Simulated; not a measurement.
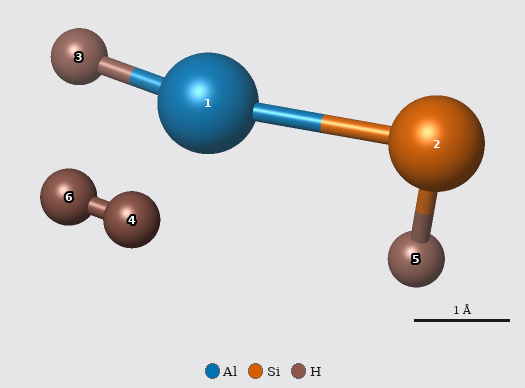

Fig. 1: The input geometry (ball-and-stick view, seen at a tilt; atoms are numbered from 1 in the order of the input). Sticks mark near contacts. Bond lengths as drawn: Al–H 1.57 Å, Al–Si 2.54 Å, H–H 0.77 Å and H–Si 1.53 Å.

**Run report: AlSiH₄ (charge +1), single-point calculation**

System: AlSiH₄, charge +1.
Method: RKS PBE0-D4/def2-TZVPP.

The geometry comes from this level: PBE0-D4/def2-TZVP.

Input file
```yaml
crystal:
  periodic: [false, false, false]
  atoms:
    - {symbol: Al, position_ang: [-0.766300, -0.783394, 0.090246]}
    - {symbol: Si, position_ang: [0.524286, 1.390301, 0.296925]}
    - {symbol: H, position_ang: [-1.825662, -1.945285, 0.061866]}
    - {symbol: H, position_ang: [1.017681, -1.964985, -0.191904]}
    - {symbol: H, position_ang: [0.369366, 1.340534, -1.227397]}
    - {symbol: H, position_ang: [0.505965, -2.535801, -0.203510]}
basis:
  gaussian: {orbitals: def2-TZVPP}
total_charge: 1
hamiltonian: {xc: pbe0, dispersion: d4}
output: {orbitals: {seedname: orbitals}}
```

Run on 2 threads of Arm Neoverse V1, 23 GiB of memory available, shared host.

Launched with:
```bash
dft run in.yaml --threads 2 --pin off --events-out ev --progress --plain --max-ram 4352MiB
```

Log
```
Functional definition: PBE0
  name "PBE0"
  cite "Adamo & Barone, J. Chem. Phys. 110, 6158 (1999) doi:10.1063/1.478522"
  cite "Perdew, Burke & Ernzerhof, Phys. Rev. Lett. 77, 3865 (1996) doi:10.1103/PhysRevLett.77.3865"
  parent pbe
  parameter a = 0.25
  parameter kappa = 0.804
  parameter beta = 0.06672455060314922
  exchange = (1 - a)*pbe_x(kappa = kappa, mu = beta*pi^2/3) + a*exact_x
  correlation = pbe_c(beta = beta)
827 factors; their error is unknown
mean field evaluation 1: about -14522.1212 eV, gradient 1.5e1 eV
mean field evaluation 2: about -14522.7613 eV, gradient 8.0e0 eV
mean field evaluation 4: about -14522.9742 eV, gradient 3.6e-1 eV
mean field evaluation 8: about -14522.9982 eV, gradient 1.6e-2 eV
mean field -14522.99822923 eV, -533.7103408823 hartree, gradient 5.6e-5 eV, S^2 0.000000; 0 other end points of the search recorded, 0 dependent functions left out
reference -14522.99826012 eV, -533.7103420175 hartree; 15, 15 occupied and 125, 125 virtual orbitals, 827 factors
Total energy: -14523.07180738 eV, -533.7130448297 hartree
```

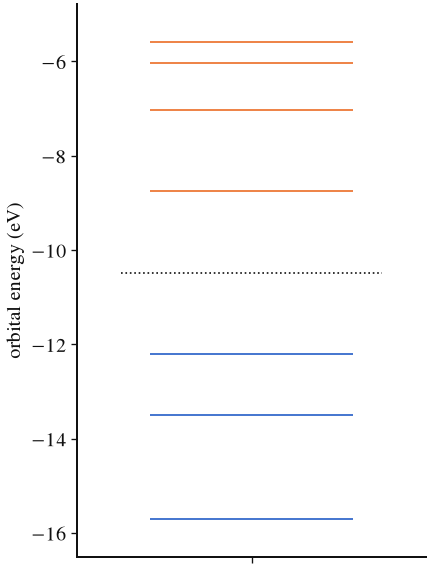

Fig. 2: Orbital energies near the frontier; the dotted line parts filled from empty levels, and levels within 0.02 eV of each other stand side by side. Highest filled −12.21 eV, lowest empty −8.76 eV, 3.45 eV apart.

Summary

- outcome: converged
- total energy: −14523.0718 eV
- mean-field energy: −14522.9983 eV
- dispersion energy: −0.0735 eV
- SCF solution under orbital rotations: stable
- HOMO: −12.21 eV
- LUMO: −8.76 eV
- wall time: 1.3 s (CPU time 2.3 s)
- peak memory: 0.21 GiB
